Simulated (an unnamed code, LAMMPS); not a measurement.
# Site preference of B in place of Si in amorphous Si at 2.06 g/cm^3 (80 atoms): runs compared

At which site of amorphous Si at 2.06 g/cm^3 (80 atoms) does B in place of Si cost least, and what about the site decides it?

Computed with the unnamed code: Kohn-Sham DFT, PBE, PAW (set soft_2), plane waves.

In doubt: warnings of the run leave room for a lower electronic state (in some of the runs), so energies may not be the lowest and differences between runs may mislead.

**1. The cell as built**

The cell holds 80 atoms: 80 Si. Cell: a = 12.187 Å, b = 12.187 Å, c = 12.187 Å, α = 90.0°, β = 90.0°, γ = 90.0°. 80 atoms (80 Si) placed at random at 2.06 g/cm³, melted at 2500 K for 10 ps at fixed volume with the modified Tersoff potential (Kumagai, Izumi, Hara and Sakai, Comput. Mater. Sci. 39, 457 (2007)). Quenched from 2500 K to 300 K at 10 K/ps and fixed volume, annealed at 800 K for 20 ps, held 5 ps, then minimised at fixed cell.

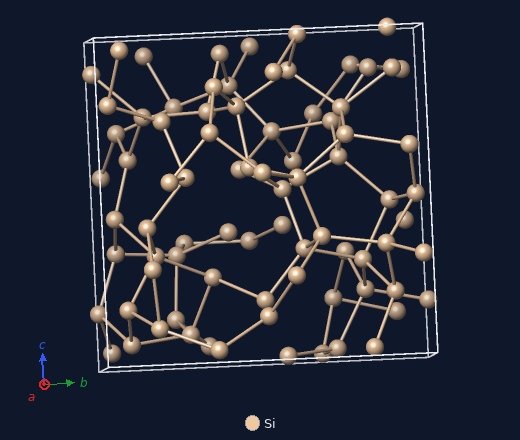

The cell as built. Bonds to atoms that aren't drawn are left out. Some periodic images of atoms are drawn too.

What the set-up can't give: The quench rate of 10 K/ps is many orders above laboratory rates, so the cell is likely richer in defects and strain than a real sample. The starting topology of bonds comes from the classical model, and needn't be the one that DFT or experiment would give. Sampling is at Γ alone, for a cell whose shortest periodic width is 12 Å.

**2. The reference run**

The reference is a single point at the end of the relaxation.

Every defect cell starts from the geometry of this run and is relaxed in the fixed cell.

Its input, with most atom lines left out:

```yaml
crystal:
  lattice:
    - [12.1874, 0.0, 0.0]
    - [0.0, 12.1874, 0.0]
    - [0.0, 0.0, 12.1874]
  atoms:
    - { symbol: Si, position: [0.6731, 0.13663, 0.66826] }
    - { symbol: Si, position: [0.96546, 0.97566, 0.30771] }
    - { symbol: Si, position: [0.67129, 0.43782, 0.78156] }
    - { symbol: Si, position: [0.06461, 0.18442, 0.95437] }
    - { symbol: Si, position: [0.93745, 0.55861, 0.87315] }
    - { symbol: Si, position: [0.89539, 0.0839, 0.94903] }
    - { symbol: Si, position: [0.48616, 0.56442, 0.0199] }
    [... atom lines 8 to 80 left out ...]
kpoints:
  mp_grid: { grid: [1, 1, 1] }
hamiltonian:
  xc: pbe
scf:
  occupations: { method: fermi_dirac, width: 0.025 }
output:
  forces: true
  stress: true
  populations: true
  dos:
    method: { smearing: { sigma: 0.08 } }
    de: 0.1
    projected: { site_lists: { Si: [Si] } }
  eigenvalues: true
  write_density: true
  write_potential: true
  volumetric_format: npy
```

- free energy per atom: -635.5740 eV/atom
- r.m.s. force component: 0.00745 eV/Å
- pressure: -3.963 GPa

The highest filled and lowest empty levels lie 0.193 eV apart (at Γ alone), but 2 levels are partly filled, by over 2 %, under the smearing.

**3. The runs**

Each row is one run, on 4 threads of INTEL XEON PLATINUM 8581C at 2.30GHz (Emerald Rapids), shared host. The free energy is the program's total, comparable only between runs with the same functional, potentials and atoms.

```csv
run,atoms,outcome,"ionic steps, all passes",free energy (eV),time,host memory (GiB)
Single point at the start,80,converged,-,-50844.566,7.4 s,1.7
Relaxation,80,converged,11,-50845.917,53 s,1.7
Single point at the relaxed geometry,80,converged,-,-50845.917,12 s,1.8
"B on a site of Si, site Si9",80,converged,5,-50365.000,1.8 min,2.9
"B on a site of Si, site Si23",80,converged,6,-50365.052,98 s,2.9
"B on a site of Si, site Si79",80,converged,8,-50365.221,3.2 min,2.9
"B on a site of Si, site Si5",80,converged,8,-50365.116,2.5 min,2.9
"B on a site of Si, site Si27",80,converged,12,-50364.460,3.6 min,2.9
"B on a site of Si, site Si59",80,converged,6,-50365.690,2.3 min,2.9
"B on a site of Si, site Si7",80,converged,5,-50364.531,1.7 min,2.9
"B on a site of Si, site Si13",80,converged,6,-50365.253,1.8 min,2.9
"B on a site of Si, site Si32",80,converged,6,-50364.918,1.8 min,2.9
```

In some runs the program notes that starting moments were not kept. Further notices: earlier solves read negative; negative dielectric reading.

The surroundings of site Si59, the cheapest one, after relaxation, nearest first, numbered as they follow in the input and with coordinates relative to it.

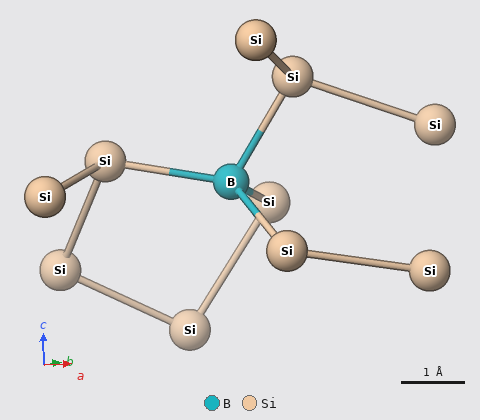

The atoms of the table, within 3.6 Å (arrows a, b, c point along x, y, z); some may hide others.

```csv
atom,x,y,z,distance (Å),bonds
B59,0.03,0.03,0.08,0.09,4
Si8,-1.81,-0.78,0.44,2.02,4
Si6,-0.33,2.01,-0.35,2.07,4
Si49,1.55,-0.98,-0.99,2.08,4
Si66,1.12,0.17,1.76,2.09,4
Si48,-1.64,1.66,-2.38,3.33,4
Si78,-3.17,0.16,-1.35,3.45,4
Si21,2.90,1.65,0.91,3.46,5
Si62,-1.66,-3.17,-0.01,3.57,4
Si70,3.28,0.64,-1.38,3.62,4
Si63,1.67,-2.10,2.45,3.64,4
```

The column of bonds counts only the pairs Si-Si within 2.88 Å, Si-B within 2.38 Å; other neighbours, such as metal atoms beside each other in a compound, aren't counted, and periodic images can show an atom twice.

**4. The sites compared**

All these cells hold the same atoms, so their energies can be compared with no chemical potential.

```csv
site,neighbours,mean distance (Å),atoms within 6 Å,energy over the best site (eV),before relaxation (eV),gain on relaxing (eV),moment (μB)
Si59,Si4,2.35,41,0.00,0.00,1.57,0.0
Si13,Si4,2.40,42,0.44,0.22,1.35,0.9
Si79,Si4,2.40,40,0.47,0.26,1.37,0.0
Si5,Si4,2.41,37,0.57,0.32,1.32,0.9
Si23,Si5,2.52,35,0.64,0.23,1.16,1.0
Si9,Si3,2.43,37,0.69,0.32,1.20,0.6
Si32,Si4,2.43,40,0.77,0.41,1.21,0.8
Si7,Si4,2.48,39,1.16,0.53,0.94,0.0
Si27,Si4,2.52,37,1.23,0.62,0.96,0.6
```

Neighbours are those of the relaxed host within 2.88 Å (Si-Si); other pairs aren't counted.

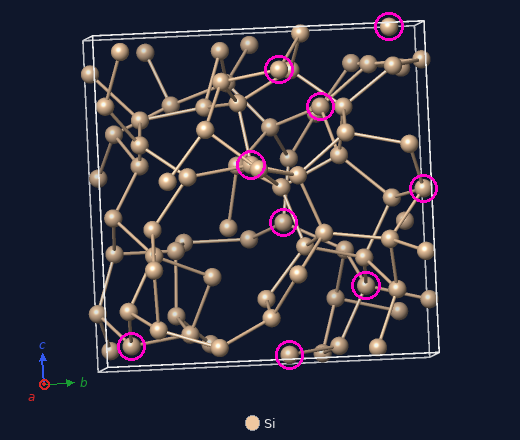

The relaxed cell with the tried sites ringed. Bonds to atoms that aren't drawn are left out. Some periodic images of atoms are drawn too.

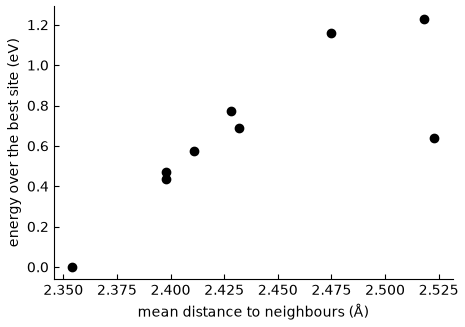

Site energy against the site's surroundings.

**5. Findings**

The cheapest site is Si59 (4 neighbours, Si4); the dearest, Si27 (4 neighbours, Si4), costs 1.2 eV more. By coordination the energies over the best site are 0.69 eV with 3 neighbours, 0.00 to 1.23 eV with 4 neighbours and 0.64 eV with 5 neighbours. Relaxation gains 0.94 to 1.6 eV and leaves the best site the same.

Caveats: Defects are neutral and interact with their images. The reference ran with fermi-dirac smearing of 0.025 eV, but 9 of the 9 defect cells with fermi-dirac smearing of 0.025 eV, spin polarised. In a disordered cell the relaxation can also rearrange atoms far from the site. In the spin-polarised runs the search for a state of lower energy was switched off. Only 9 of the 80 Si sites were tried; unless symmetry makes the others alike to these, a cheaper one may exist. A local or semilocal functional tends to spread out the unpaired spin of such defects. Sites that ended on different moments differ in electronic state too. The pressure of -4.0 GPa shows the cell to be stretched for this functional.

The DFT runs together took 22 min of wall time.

[Logs are printed without paths, hosts, clocks, repeated set-up lines and the standing remarks that a program may print on its own settings, such as how far it seeks lower states.]

[Hosts, paths, dates, database ids (printed as entryN), source tags and the programs' standing remarks are cut or masked in the printed files.]
